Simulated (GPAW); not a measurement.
**Optical response of GaN**

Wanted: where GaN starts to absorb, how strongly, and its refractive index.

Program: GPAW 26.7.0. Level of theory: DFT, PBE, plane-wave PAW (GPAW data sets), scalar-relativistic, RPA, optical limit. Results are calculated unless marked as measured.

## Step 1: The structure

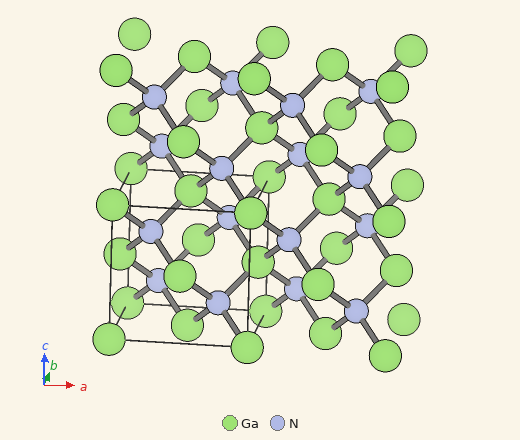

The starting structure, seen slightly off an axis (gallium green, nitrogen light blue). 2×1×2 cells are drawn. This picture shows the conventional cell, with its axes. Bonds to atoms that aren't drawn are left out. Some periodic images of atoms are drawn too.

Structure file:

```
Ga N
1.0
     0.00000    2.25350    2.25350
     2.25350    0.00000    2.25350
     2.25350    2.25350    0.00000
Ga N
1 1
Direct
  0.00000 0.00000 0.00000
  0.25000 0.25000 0.25000
```

## Step 2: Dielectric function, RPA

Transitions between filled and empty bands, summed over the zone, give the optical response, so mesh, band count and broadening shape it.

The induced potential is part of this response.

File df.py:

```python
from gpaw.response.df import DielectricFunction

df = DielectricFunction('full.gpw', frequencies={'type': 'nonlinear', 'domega0': 0.03, 'omega2': 8},
                        ecut=50,
                        eta=0.15,
                        nbands=18,
                        txt='df.txt')
for direction in ['x']:
    df.get_dielectric_function(xc='RPA', direction=direction, filename=f'df_{direction}.csv')
```

Run with:

```bash
$ OMP_NUM_THREADS=1 python df.py
```

Numbers of over 12 decimals in the logs are rounded to 6 here.

Output:

```text
Using integrator: PointIntegrator
NonLinearFrequencyDescriptor(from 0.000 to 49.084 eV, 463 points)
Nonperiodic BCs:  [False False False]
Using integrator: PointIntegrator
NonLinearFrequencyDescriptor(from 0.000 to 49.084 eV, 463 points)
Nonperiodic BCs:  [False False False]

Calculating chi0 body with:
    Ground state adapter containing:
    Number of spins: 1
    Number of kpoints: 2197
    Number of irreducible kpoints: 84
    Number of completely occupied states: 4
    Number of partially occupied states: 4

    Linear response parametrization:
    q_c: [0.0, 0.0, 0.0]
    Number of frequency points: 463
    Planewave cutoff: 50.0
    Number of bands: 18
    Number of planewaves: 15
    Broadening (eta): 0.15

Integrating chi0 body.

Symmetries of q_c:
    Direct symmetries (Uq -> q): 24
    Indirect symmetries (TUq -> q): 24
In total 48 allowed symmetries.

84 groups of equivalent kpoints. 96.176604% reduction.

Integral kind: spectral function

Calculating chi0 optical extensions with:
    Ground state adapter containing:
    Number of spins: 1
    Number of kpoints: 2197
    Number of irreducible kpoints: 84
    Number of completely occupied states: 4
    Number of partially occupied states: 4

    Linear response parametrization:
    Number of frequency points: 463
    Planewave cutoff: 50.0
    Number of bands: 18
    Number of planewaves: 15
    Broadening (eta): 0.15
Integrating chi0 head and wings.

Symmetries of q_c:
    Direct symmetries (Uq -> q): 24
    Indirect symmetries (TUq -> q): 24
In total 48 allowed symmetries.

84 groups of equivalent kpoints. 96.176604% reduction.

Integral kind: spectral function wings
```

The job ended after 4.3 s (1 thread of Intel Xeon at 2.60GHz (Ice Lake), shared host; peak memory 0.2 GiB).

This step gave:

* electronic dielectric constant ε∞, mean over x, y and z (by symmetry where fewer were run): 5.821
* main peak of Im epsilon, first axis: 7.172 eV

Some rows of df_x.csv (energy; Re and Im without local fields; Re and Im with them):

```text
0.000000, 6.015698, 0.000000, 5.821226, 0.000000
0.429336, 6.053230, 0.027276, 5.859170, 0.027597
0.878195, 6.187226, 0.068106, 5.994931, 0.069143
1.347938, 6.519115, 0.197462, 6.332826, 0.201818
1.840057, 6.350919, 0.629999, 6.154877, 0.647758
2.356191, 7.105132, 1.815056, 6.932037, 1.872961
2.898142, 6.556598, 1.253442, 6.343702, 1.303117
3.467895, 6.955223, 2.331631, 6.728199, 2.436202
4.067647, 6.423062, 1.664106, 6.105900, 1.736385
4.699832, 6.881619, 2.676614, 6.499999, 2.801933
5.367152, 7.639570, 4.080341, 7.134772, 4.239385
6.072622, 7.272778, 7.232219, 6.473505, 7.271480
6.819608, 4.656471, 7.974729, 4.034679, 7.559617
7.611886, 2.577954, 6.880807, 1.894486, 6.330979
8.453705, 1.867952, 3.368646, 0.932067, 2.864551
9.349861, 1.655037, 7.040136, 1.654466, 5.366526
10.305790, -0.473513, 5.198191, 0.078286, 4.200561
11.327680, -0.114534, 6.046370, 1.012223, 4.639482
12.422601, -3.055870, 3.573380, -2.098092, 4.378709
13.598673, -2.230352, 1.798084, -2.034608, 2.234865
```

The Im ε, E ∥ x has structure finer than the step of the table below, so its rows give means over 1 eV, whole bins alone (the curve runs from 0 to 14.0 eV). Peaks (eV: height): 3.6: 2.70, 6.1: 7.28, 7.2: 7.88, 9.6: 5.56, 11.9: 5.25.

Values under the direct gap are tails of Lorentzian lines. Table of Im ε, E ∥ x by photon energy; means over each step:

| photon energy (eV) | Im ε, E ∥ x |
| --- | --- |
| 1 | 0.116 |
| 2 | 0.937 |
| 3 | 1.60 |
| 4 | 2.21 |
| 5 | 3.32 |
| 6 | 5.75 |
| 7 | 7.30 |
| 8 | 5.21 |
| 9 | 4.51 |
| 10 | 4.89 |
| 11 | 4.14 |
| 12 | 4.97 |
| 13 | 3.18 |

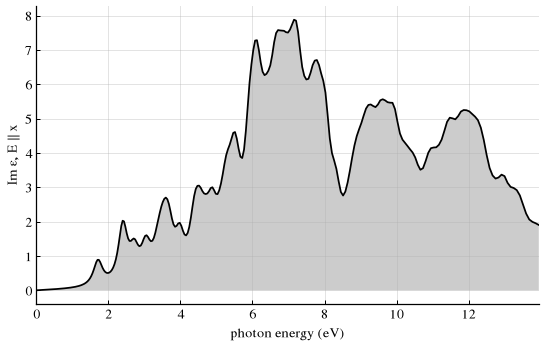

Im ε, E ∥ x against photon energy.

Table of Re ε, E ∥ x by photon energy:

| photon energy (eV) | Re ε, E ∥ x |
| --- | --- |
| 0 | 5.82 |
| 1 | 6.06 |
| 2 | 6.48 |
| 3 | 6.44 |
| 4 | 6.05 |
| 5 | 6.75 |
| 6 | 7.25 |
| 7 | 3.42 |
| 8 | -0.146 |
| 9 | 2.61 |
| 10 | -0.0976 |
| 11 | 0.868 |
| 12 | -0.692 |
| 13 | -1.77 |

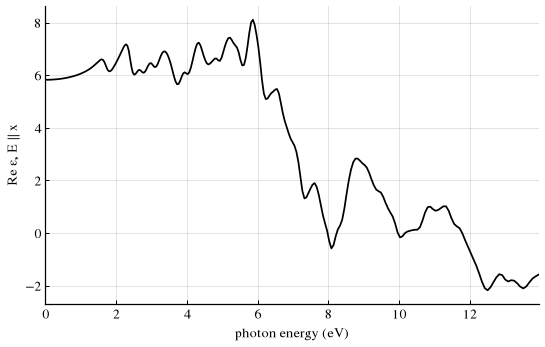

Re ε, E ∥ x, plotted against photon energy.

Reflectivity at normal incidence, E ∥ x against photon energy; read off at these points:

| photon energy (eV) | reflectivity at normal incidence, E ∥ x (%) |
| --- | --- |
| 0.00 | 17.1 |
| 0.50 | 17.3 |
| 1.00 | 17.8 |
| 1.50 | 19.2 |
| 2.00 | 19.1 |
| 2.50 | 18.9 |
| 3.00 | 19.7 |
| 3.50 | 21.4 |
| 4.00 | 19.2 |
| 4.50 | 22.3 |
| 5.00 | 22.1 |
| 5.50 | 25.2 |
| 6.00 | 30.3 |
| 6.50 | 28.7 |
| 7.00 | 31.4 |
| 7.27 | 33.6 |
| 7.50 | 29.4 |
| 8.00 | 34.1 |
| 8.50 | 15.9 |
| 9.00 | 23.3 |
| 9.50 | 27.5 |
| 10.00 | 31.6 |
| 10.50 | 26.7 |
| 11.00 | 24.2 |
| 11.50 | 28.9 |
| 12.00 | 34.9 |
| 12.50 | 43.7 |
| 13.00 | 40.9 |
| 13.50 | 47.1 |
| 13.60 | 48.2 |

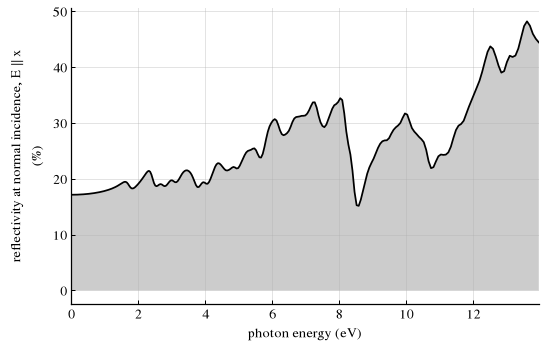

Reflectivity at normal incidence, E ∥ x against photon energy.

The Im ε, E ∥ x has structure finer than the step of the table below, so its rows give means over 1 eV, whole bins alone (the curve runs from 0 to 14.0 eV). Peaks (eV: height): without local fields 3.6: 2.57, 7.2: 8.46, 9.2: 7.22, 11.4: 6.21; with local fields 3.6: 2.70, 6.1: 7.28, 7.2: 7.88, 9.6: 5.56, 11.9: 5.25.

Values under the direct gap are tails of Lorentzian lines. Im ε, E ∥ x against photon energy; means over each step:

| photon energy (eV) | without local fields | with local fields |
| --- | --- | --- |
| 1 | 0.113 | 0.116 |
| 2 | 0.909 | 0.937 |
| 3 | 1.54 | 1.60 |
| 4 | 2.11 | 2.21 |
| 5 | 3.18 | 3.32 |
| 6 | 5.76 | 5.75 |
| 7 | 7.75 | 7.30 |
| 8 | 5.72 | 5.21 |
| 9 | 5.94 | 4.51 |
| 10 | 6.11 | 4.89 |
| 11 | 5.27 | 4.14 |
| 12 | 4.94 | 4.97 |
| 13 | 2.68 | 3.18 |

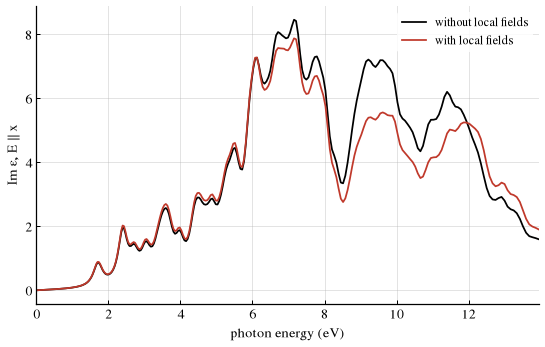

Im ε, E ∥ x, plotted against photon energy.

The loss function −Im 1/ε at q → 0, E ∥ x has structure finer than the step of the table below, so its rows give means over 1 eV, whole bins alone (the curve runs from 0 to 14.0 eV). Peaks (eV: height): 8.5: 0.316, 10.7: 0.280.

Values under the direct gap are tails of Lorentzian lines. Loss function −Im 1/ε at q → 0, E ∥ x against energy loss; means over each step:

| energy loss (eV) | loss function −Im 1/ε at q → 0, E ∥ x |
| --- | --- |
| 1 | 0.00299 |
| 2 | 0.0209 |
| 3 | 0.0364 |
| 4 | 0.0486 |
| 5 | 0.0567 |
| 6 | 0.0757 |
| 7 | 0.114 |
| 8 | 0.201 |
| 9 | 0.178 |
| 10 | 0.206 |
| 11 | 0.235 |
| 12 | 0.190 |
| 13 | 0.235 |

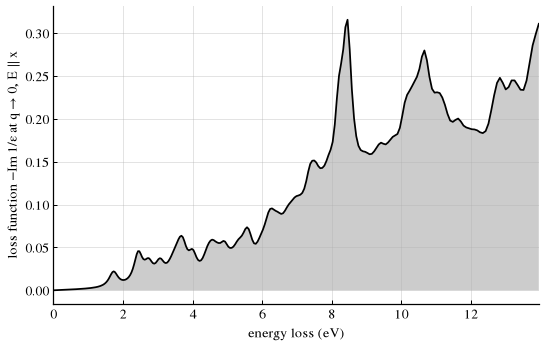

Loss function −Im 1/ε at q → 0, E ∥ x, plotted against energy loss.

Optical constants at common wavelengths, from n + ik = √ε:

| wavelength (nm) | n | k | R (%) | 1/α |
| --- | --- | --- | --- | --- |
| 1550 | 2.44 | 0.012 | 17.5 | 10 µm |
| 800 | 2.57 | 0.094 | 19.3 | 680 nm |
| 532 | 2.68 | 0.317 | 21.4 | 134 nm |
| 450 | 2.49 | 0.292 | 18.8 | 122 nm |
| 405 | 2.54 | 0.315 | 19.5 | 102 nm |
| 308 | 2.49 | 0.377 | 19.1 | 65 nm |
| 248 | 2.65 | 0.529 | 22.1 | 37 nm |

Below the direct gap, k and the depth come from the tails of the Lorentzian lines, not from transitions.

Rows near the edge hang on the gap, which this functional as a rule makes too small, and phonon-assisted absorption is left out.

## Step 3: Outcome

| Item | Value |
| --- | --- |
| electronic dielectric constant ε∞, mean over x, y and z (by symmetry where fewer were run) (RPA) | 5.82 |
| main peak of Im epsilon, first axis | 7.17 eV |

What this shows: At this level (PBE, RPA) GaN has ε∞ = 5.82 and n = 2.44 at 1550 nm, and Im ε peaks at 7.2 eV. Local fields change the static value along x from 6.02 to 5.82 (-3 %). Distinct maxima of Im ε, read by a parabola through the highest points, lie at 6.10 eV (7.3), 7.17 eV (7.9), 7.76 eV (6.7) and 9.62 eV (5.6). Excitons and phonon-assisted transitions are missing; PBE gaps are as a rule too small, which pulls the onset down and ε∞ up. The sum runs over mesh points, so small or evenly spaced maxima can still be ripples of the mesh.

[Machine, clock and banner lines and Python warnings are left out of the logs.]

[Logs are printed without paths, hosts, clocks, repeated set-up lines and the standing remarks that a program may print on its own settings, such as how far it seeks lower states.]

[Hosts, paths, dates, database ids (printed as entryN), source tags and the programs' standing remarks are cut or masked in the printed files.]
